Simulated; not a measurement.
## Molecular dynamics of C4H6O (part 1 of 2)

System: C4H6O, SMILES C=CCC=O.
Method: RKS PBE-d3bjatm/def2-SVP.

The geometry comes from this level: PBE0-D4/def2-TZVP.

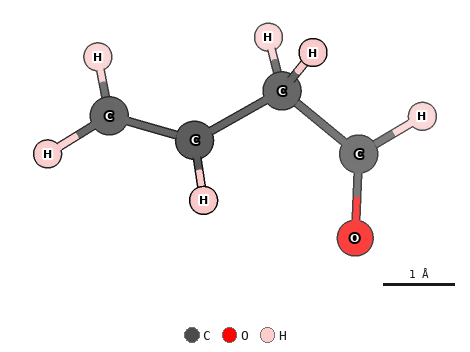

**Figure 1.** The input geometry (ball-and-stick view, seen at a tilt).

Key numbers:

- outcome: finished
- mean temperature over the second half: 550 K
- trajectory: 50 steps, 100 fs
- ensemble: nve
- temperature in the input: 1000 K
- time step: 2 fs
- potential energy (last step): −6278.8059 eV
- mean-field energy (last step): −6278.6047 eV
- dispersion energy (last step): −0.2011 eV
- SCF solution under orbital rotations (last step): stable
- largest force (length of the vector) (last step): 4.514 eV/Å
- dipole moment (last step): 2.77 D
- hardware: 4 threads of Intel Xeon, 15 GiB of memory available, shared host
- wall time: 22 s (CPU time 78 s)
- peak memory: 0.45 GiB

Notes:

So short a trajectory is not equilibrated.

Input file:
```yaml
crystal:
  periodic: [false, false, false]
  atoms:
    - {symbol: C, position_ang: [-0.522747, 1.147403, 1.394837]}
    - {symbol: C, position_ang: [-0.647214, 0.167199, 0.513430]}
    - {symbol: C, position_ang: [0.499717, -0.554122, -0.104015]}
    - {symbol: C, position_ang: [0.437358, -0.667728, -1.602400]}
    - {symbol: O, position_ang: [-0.474406, -0.293252, -2.284782]}
    - {symbol: H, position_ang: [0.450989, 1.498061, 1.723557]}
    - {symbol: H, position_ang: [-1.390062, 1.638658, 1.819535]}
    - {symbol: H, position_ang: [-1.635682, -0.148480, 0.192681]}
    - {symbol: H, position_ang: [0.563018, -1.589569, 0.266238]}
    - {symbol: H, position_ang: [1.460115, -0.097523, 0.163062]}
    - {symbol: H, position_ang: [1.324313, -1.157746, -2.061442]}
basis:
  gaussian: {orbitals: def2-SVP}
hamiltonian: {xc: {name: PBE}, dispersion: d3bjatm}
md: {timestep: 2 fs, n_steps: 50, ensemble: nve, temperature: 1000, initial_velocities: maxwell_boltzmann, seed: 246}
```

Command:
```bash
dft run in.yaml --threads 4 --pin off --events-out ev --progress --plain --max-ram 10444MiB
```

The program's output:
```
Functional definition: PBE
  name "PBE"
  cite "Perdew, Burke & Ernzerhof, Phys. Rev. Lett. 77, 3865 (1996) doi:10.1103/PhysRevLett.77.3865"
  parent pbe
  parameter kappa = 0.804
  parameter beta = 0.06672455060314922
  exchange = pbe_x(kappa = kappa, mu = beta*pi^2/3)
  correlation = pbe_c(beta = beta)
1123 factors; their error is unknown
mean field evaluation 1: about -6269.5852 eV, gradient 6.2e1 eV
mean field evaluation 2: about -6254.4266 eV, gradient 1.0e2 eV
mean field evaluation 4: about -6279.2413 eV, gradient 5.9e0 eV
mean field evaluation 8: about -6279.3132 eV, gradient 3.1e-1 eV
mean field evaluation 16: about -6279.2562 eV, gradient 1.5e-4 eV
mean field -6279.25615740 eV, -230.7584075518 hartree, gradient 5.4e-5 eV, S^2 0.000000; 0 other end points of the search recorded, 0 dependent functions left out
the calculation of the forces begins
reference -6279.25618666 eV, -230.7584086272 hartree; 19, 19 occupied and 81, 81 virtual orbitals, 1123 factors
md step     0: t =     0.00 fs  T =  1000.0 K  F+E_penalty+E_count = -6279.46290895 eV  E_kin = 1.163340 eV  conserved = -6278.29956896 eV  (28 SCF iters)
these checks for a lower state are left out or cut short: starts, cluster_reference, orbital_swaps, neighbouring_geometries, increment
1123 factors; their error is unknown
mean field -6278.87999788 eV, -230.7445839445 hartree, gradient 9.0e-6 eV, S^2 0.000000; 0 other end points of the search recorded, 0 dependent functions left out
the calculation of the forces begins
reference -6278.88002743 eV, -230.7445850303 hartree; 19, 19 occupied and 81, 81 virtual orbitals, 1123 factors
md step     1: t =     2.00 fs  T =   782.3 K  F+E_penalty+E_count = -6279.08607281 eV  E_kin = 0.910128 eV  conserved = -6278.17594441 eV  (31 SCF iters, 5 dispersion substeps)
[... from here on the SCF iterations and repeated set-up lines of each step are left out, up to the last step ...]
md step     2: t =     4.00 fs  T =   552.6 K  F+E_penalty+E_count = -6278.84638692 eV  E_kin = 0.642827 eV  conserved = -6278.20355997 eV  (31 SCF iters, 5 dispersion substeps)
md step     3: t =     6.00 fs  T =   417.2 K  F+E_penalty+E_count = -6278.69392174 eV  E_kin = 0.485391 eV  conserved = -6278.20853046 eV  (31 SCF iters, 5 dispersion substeps)
md step     4: t =     8.00 fs  T =   329.9 K  F+E_penalty+E_count = -6278.54139339 eV  E_kin = 0.383779 eV  conserved = -6278.15761488 eV  (32 SCF iters, 5 dispersion substeps)
md step     5: t =    10.00 fs  T =   554.7 K  F+E_penalty+E_count = -6278.91987250 eV  E_kin = 0.645320 eV  conserved = -6278.27455270 eV  (32 SCF iters, 5 dispersion substeps)
md step     6: t =    12.00 fs  T =   577.7 K  F+E_penalty+E_count = -6278.85192022 eV  E_kin = 0.672107 eV  conserved = -6278.17981321 eV  (32 SCF iters, 5 dispersion substeps)
md step     7: t =    14.00 fs  T =   621.6 K  F+E_penalty+E_count = -6278.95683254 eV  E_kin = 0.723114 eV  conserved = -6278.23371883 eV  (32 SCF iters, 5 dispersion substeps)
md step     8: t =    16.00 fs  T =   584.9 K  F+E_penalty+E_count = -6278.89517105 eV  E_kin = 0.680480 eV  conserved = -6278.21469098 eV  (32 SCF iters, 5 dispersion substeps)
md step     9: t =    18.00 fs  T =   520.4 K  F+E_penalty+E_count = -6278.80030322 eV  E_kin = 0.605384 eV  conserved = -6278.19491893 eV  (32 SCF iters, 5 dispersion substeps)
md step    10: t =    20.00 fs  T =   609.9 K  F+E_penalty+E_count = -6278.99192516 eV  E_kin = 0.709476 eV  conserved = -6278.28244956 eV  (32 SCF iters, 5 dispersion substeps)
md step    11: t =    22.00 fs  T =   467.0 K  F+E_penalty+E_count = -6278.73746912 eV  E_kin = 0.543285 eV  conserved = -6278.19418453 eV  (32 SCF iters, 5 dispersion substeps)
md step    12: t =    24.00 fs  T =   425.7 K  F+E_penalty+E_count = -6278.73527859 eV  E_kin = 0.495285 eV  conserved = -6278.23999388 eV  (32 SCF iters, 5 dispersion substeps)
md step    13: t =    26.00 fs  T =   434.8 K  F+E_penalty+E_count = -6278.73578863 eV  E_kin = 0.505811 eV  conserved = -6278.22997776 eV  (32 SCF iters, 5 dispersion substeps)
md step    14: t =    28.00 fs  T =   401.5 K  F+E_penalty+E_count = -6278.68210165 eV  E_kin = 0.467044 eV  conserved = -6278.21505721 eV  (32 SCF iters, 5 dispersion substeps)
md step    15: t =    30.00 fs  T =   555.4 K  F+E_penalty+E_count = -6278.92212331 eV  E_kin = 0.646147 eV  conserved = -6278.27597620 eV  (32 SCF iters, 5 dispersion substeps)
md step    16: t =    32.00 fs  T =   432.2 K  F+E_penalty+E_count = -6278.71961262 eV  E_kin = 0.502790 eV  conserved = -6278.21682228 eV  (32 SCF iters, 5 dispersion substeps)
md step    17: t =    34.00 fs  T =   367.8 K  F+E_penalty+E_count = -6278.65643991 eV  E_kin = 0.427912 eV  conserved = -6278.22852747 eV  (31 SCF iters, 5 dispersion substeps)
md step    18: t =    36.00 fs  T =   516.6 K  F+E_penalty+E_count = -6278.85010589 eV  E_kin = 0.601018 eV  conserved = -6278.24908775 eV  (32 SCF iters, 5 dispersion substeps)
md step    19: t =    38.00 fs  T =   474.6 K  F+E_penalty+E_count = -6278.78590766 eV  E_kin = 0.552157 eV  conserved = -6278.23375038 eV  (31 SCF iters, 5 dispersion substeps)
md step    20: t =    40.00 fs  T =   580.8 K  F+E_penalty+E_count = -6278.90887662 eV  E_kin = 0.675638 eV  conserved = -6278.23323836 eV  (31 SCF iters, 5 dispersion substeps)
md step    21: t =    42.00 fs  T =   582.0 K  F+E_penalty+E_count = -6278.93275681 eV  E_kin = 0.677046 eV  conserved = -6278.25571072 eV  (32 SCF iters, 5 dispersion substeps)
md step    22: t =    44.00 fs  T =   378.3 K  F+E_penalty+E_count = -6278.62777150 eV  E_kin = 0.440083 eV  conserved = -6278.18768821 eV  (32 SCF iters, 5 dispersion substeps)
md step    23: t =    46.00 fs  T =   495.9 K  F+E_penalty+E_count = -6278.82499847 eV  E_kin = 0.576954 eV  conserved = -6278.24804475 eV  (32 SCF iters, 5 dispersion substeps)
md step    24: t =    48.00 fs  T =   421.5 K  F+E_penalty+E_count = -6278.73003355 eV  E_kin = 0.490331 eV  conserved = -6278.23970268 eV  (32 SCF iters, 5 dispersion substeps)
md step    25: t =    50.00 fs  T =   418.0 K  F+E_penalty+E_count = -6278.66622869 eV  E_kin = 0.486267 eV  conserved = -6278.17996188 eV  (31 SCF iters, 5 dispersion substeps)
md step    26: t =    52.00 fs  T =   593.8 K  F+E_penalty+E_count = -6278.94558076 eV  E_kin = 0.690743 eV  conserved = -6278.25483753 eV  (32 SCF iters, 5 dispersion substeps)
md step    27: t =    54.00 fs  T =   498.3 K  F+E_penalty+E_count = -6278.75599226 eV  E_kin = 0.579653 eV  conserved = -6278.17633928 eV  (32 SCF iters, 5 dispersion substeps)
md step    28: t =    56.00 fs  T =   665.6 K  F+E_penalty+E_count = -6278.99948783 eV  E_kin = 0.774294 eV  conserved = -6278.22519346 eV  (32 SCF iters, 5 dispersion substeps)
md step    29: t =    58.00 fs  T =   658.6 K  F+E_penalty+E_count = -6279.02277888 eV  E_kin = 0.766205 eV  conserved = -6278.25657430 eV  (31 SCF iters, 5 dispersion substeps)
md step    30: t =    60.00 fs  T =   450.3 K  F+E_penalty+E_count = -6278.64926404 eV  E_kin = 0.523864 eV  conserved = -6278.12540024 eV  (32 SCF iters, 5 dispersion substeps)
md step    31: t =    62.00 fs  T =   562.1 K  F+E_penalty+E_count = -6278.89428948 eV  E_kin = 0.653882 eV  conserved = -6278.24040760 eV  (32 SCF iters, 5 dispersion substeps)
md step    32: t =    64.00 fs  T =   410.3 K  F+E_penalty+E_count = -6278.63121936 eV  E_kin = 0.477284 eV  conserved = -6278.15393492 eV  (32 SCF iters, 5 dispersion substeps)
md step    33: t =    66.00 fs  T =   518.5 K  F+E_penalty+E_count = -6278.78488002 eV  E_kin = 0.603162 eV  conserved = -6278.18171849 eV  (32 SCF iters, 5 dispersion substeps)
md step    34: t =    68.00 fs  T =   650.0 K  F+E_penalty+E_count = -6278.99500542 eV  E_kin = 0.756219 eV  conserved = -6278.23878621 eV  (31 SCF iters, 5 dispersion substeps)
md step    35: t =    70.00 fs  T =   524.9 K  F+E_penalty+E_count = -6278.70932111 eV  E_kin = 0.610601 eV  conserved = -6278.09872004 eV  (31 SCF iters, 5 dispersion substeps)
md step    36: t =    72.00 fs  T =   721.9 K  F+E_penalty+E_count = -6279.08522674 eV  E_kin = 0.839842 eV  conserved = -6278.24538491 eV  (32 SCF iters, 5 dispersion substeps)
md step    37: t =    74.00 fs  T =   606.8 K  F+E_penalty+E_count = -6278.86567261 eV  E_kin = 0.705947 eV  conserved = -6278.15972519 eV  (31 SCF iters, 5 dispersion substeps)
md step    38: t =    76.00 fs  T =   562.8 K  F+E_penalty+E_count = -6278.83761109 eV  E_kin = 0.654675 eV  conserved = -6278.18293582 eV  (32 SCF iters, 5 dispersion substeps)
md step    39: t =    78.00 fs  T =   538.2 K  F+E_penalty+E_count = -6278.84478787 eV  E_kin = 0.626052 eV  conserved = -6278.21873605 eV  (32 SCF iters, 5 dispersion substeps)
md step    40: t =    80.00 fs  T =   368.8 K  F+E_penalty+E_count = -6278.53302985 eV  E_kin = 0.429029 eV  conserved = -6278.10400092 eV  (32 SCF iters, 5 dispersion substeps)
md step    41: t =    82.00 fs  T =   547.9 K  F+E_penalty+E_count = -6278.87968791 eV  E_kin = 0.637449 eV  conserved = -6278.24223861 eV  (32 SCF iters, 5 dispersion substeps)
md step    42: t =    84.00 fs  T =   481.0 K  F+E_penalty+E_count = -6278.71450915 eV  E_kin = 0.559524 eV  conserved = -6278.15498549 eV  (32 SCF iters, 5 dispersion substeps)
md step    43: t =    86.00 fs  T =   600.1 K  F+E_penalty+E_count = -6278.88854016 eV  E_kin = 0.698140 eV  conserved = -6278.19040030 eV  (31 SCF iters, 5 dispersion substeps)
md step    44: t =    88.00 fs  T =   727.2 K  F+E_penalty+E_count = -6279.08311977 eV  E_kin = 0.845959 eV  conserved = -6278.23716068 eV  (30 SCF iters, 5 dispersion substeps)
md step    45: t =    90.00 fs  T =   508.3 K  F+E_penalty+E_count = -6278.71366299 eV  E_kin = 0.591381 eV  conserved = -6278.12228151 eV  (32 SCF iters, 5 dispersion substeps)
md step    46: t =    92.00 fs  T =   621.7 K  F+E_penalty+E_count = -6278.98552043 eV  E_kin = 0.723253 eV  conserved = -6278.26226731 eV  (31 SCF iters, 5 dispersion substeps)
md step    47: t =    94.00 fs  T =   487.3 K  F+E_penalty+E_count = -6278.75207387 eV  E_kin = 0.566838 eV  conserved = -6278.18523621 eV  (31 SCF iters, 5 dispersion substeps)
md step    48: t =    96.00 fs  T =   428.5 K  F+E_penalty+E_count = -6278.68580600 eV  E_kin = 0.498519 eV  conserved = -6278.18728705 eV  (32 SCF iters, 5 dispersion substeps)
md step    49: t =    98.00 fs  T =   610.1 K  F+E_penalty+E_count = -6278.94402568 eV  E_kin = 0.709767 eV  conserved = -6278.23425888 eV  (32 SCF iters, 5 dispersion substeps)
these checks for a lower state are left out or cut short: starts, cluster_reference, orbital_swaps, neighbouring_geometries, increment
1123 factors; their error is unknown
mean field -6278.60468835 eV, -230.7344665058 hartree, gradient 2.1e-5 eV, S^2 0.000000; 0 other end points of the search recorded, 0 dependent functions left out
the calculation of the forces begins
reference -6278.60471782 eV, -230.7344675888 hartree; 19, 19 occupied and 81, 81 virtual orbitals, 1123 factors
1123 factors; their error is unknown
mean field evaluation 416: about -6254.5908 eV, gradient 1.0e2 eV
mean field -6278.60468835 eV, -230.7344665058 hartree, gradient 3.1e-5 eV, S^2 0.000000; 1 other end points of the search recorded, 0 dependent functions left out
the calculation of the forces begins
reference -6278.60471782 eV, -230.7344675888 hartree; 19, 19 occupied and 81, 81 virtual orbitals, 1123 factors
md step    50: t =   100.00 fs  T =   533.8 K  F+E_penalty+E_count = -6278.80582591 eV  E_kin = 0.621037 eV  conserved = -6278.18478923 eV  (31 SCF iters, 5 dispersion substeps)
```

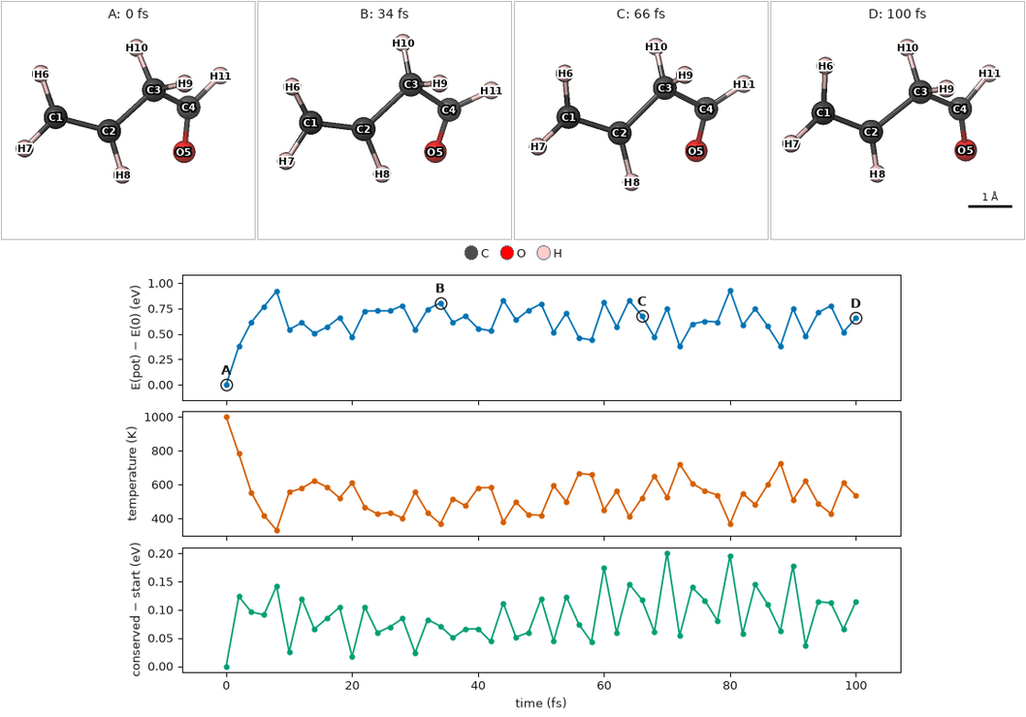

**Figure 2.** Frames of the molecular dynamics (ball-and-stick, seen at a tilt) above the curves, on which the letters mark them. The trajectory kept here has 51 frames over 100 fs. The temperature starts at 1000 K, ranges from 330 to 1000 K and averages 550 K over the second half. The potential energy ends 0.657 eV above its first value. The conserved quantity stays within 0.2 eV. After an unweighted best fit of the last frame on the first, the root-mean-square displacement is 0.32 Å, and O5 has moved furthest (0.54 Å).

```
Total energy: -6278.80585538 eV, -230.7418592578 hartree
Atom 0 at    -0.496533     1.089601     1.675206 Å, force     0.395614    -1.467298     1.080545 eV/Å
Atom 1 at    -0.671735     0.399858     0.509536 Å, force     3.916387     0.579955     2.169318 eV/Å
Atom 2 at     0.454968    -0.424668    -0.139890 Å, force    -1.588778     0.388089     0.910183 eV/Å
Atom 3 at     0.389479    -0.717165    -1.604602 Å, force    -0.460101     0.322516    -2.457915 eV/Å
Atom 4 at    -0.406219    -0.479324    -2.529557 Å, force     0.397856     0.023731     2.387836 eV/Å
Atom 5 at     0.522523     0.871314     2.237157 Å, force    -1.720912     0.986298    -0.854601 eV/Å
Atom 6 at    -1.390508     1.496606     2.295841 Å, force     1.418391    -0.309372    -1.050508 eV/Å
Atom 7 at    -1.592235     0.339767     0.083413 Å, force    -3.298903    -0.082765    -1.788476 eV/Å
Atom 8 at     0.427947    -1.417214     0.397141 Å, force     0.197410     0.111675    -0.406591 eV/Å
Atom 9 at     1.477062    -0.034446     0.060897 Å, force    -0.094058     0.092788     0.062605 eV/Å
Atom 10 at     1.329189    -1.196282    -1.926405 Å, force     0.837095    -0.645617    -0.052397 eV/Å
Dipole moment:     0.266076    -0.157731     0.485760 e Å
```

Trajectory as extended XYZ (Å, eV, eV/Å), 19 of the 51 frames kept, from step=0 to step=50:
```
11
Properties=species:S:1:pos:R:3:forces:R:3 step=0 time_fs=0.0 energy=-6279.46291 temperature=1000.0
C    -0.5227    1.1474    1.3948   -0.0024   0.4126   0.3701
C    -0.6472    0.1672    0.5134    0.2151  -0.4955  -0.4067
C     0.4997   -0.5541   -0.1040   -0.2252   0.1371  -0.0723
C     0.4374   -0.6677   -1.6024    0.4402  -0.1728   0.5407
O    -0.4744   -0.2933   -2.2848   -1.0764   0.4436  -0.7851
H     0.4510    1.4981    1.7236    0.5440   0.2014   0.1948
H    -1.3901    1.6387    1.8195   -0.4931   0.2957   0.2530
H    -1.6357   -0.1485    0.1927   -0.5499  -0.1869  -0.1964
H     0.5630   -1.5896    0.2662    0.0671  -0.5024   0.1803
H     1.4601   -0.0975    0.1631    0.4987   0.1835   0.1527
H     1.3243   -1.1577   -2.0614    0.5820  -0.3163  -0.2312
```
